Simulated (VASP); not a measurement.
# Where the states of ZrS₂ lie

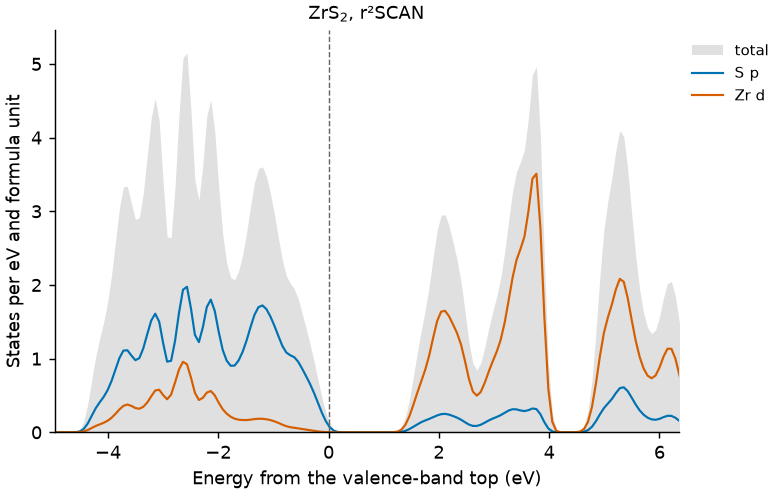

ZrS₂, trigonal, space group P3̄m1 (No. 164); a = 3.693 Å and c = 6.061 Å. Computed with r²SCAN in VASP (9 × 9 × 5 k-points). The curves are smoothed (Gaussian, σ = 0.1 eV). Projections count the spheres around the atoms, so they don't add up to the total; percentages are shares of the projected part. Zero is the top of the valence band.

The uppermost 1 eV of the filled states is nearly all S p (90 %). A gap of 1.4 eV follows; the lowest empty states (up to 1.5 eV above the edge) are mostly Zr d (84 %) with S p (14 %). The tallest filled peak in the plot stands near −2.6 eV and is mainly S p (65 %) with Zr d (30 %). The upper valence band spans 4.4 eV and holds 12 electrons per formula unit.

r²SCAN as a rule gives too small a gap.

Cost of the run (VASP, SCF and DOS, r2SCAN, ZrS2, 3 atoms, k-mesh 9×9×5, cutoff 400 eV): 2 min of wall time on 2 MPI ranks of AMD EPYC 7R43 (Zen 3), shared host.
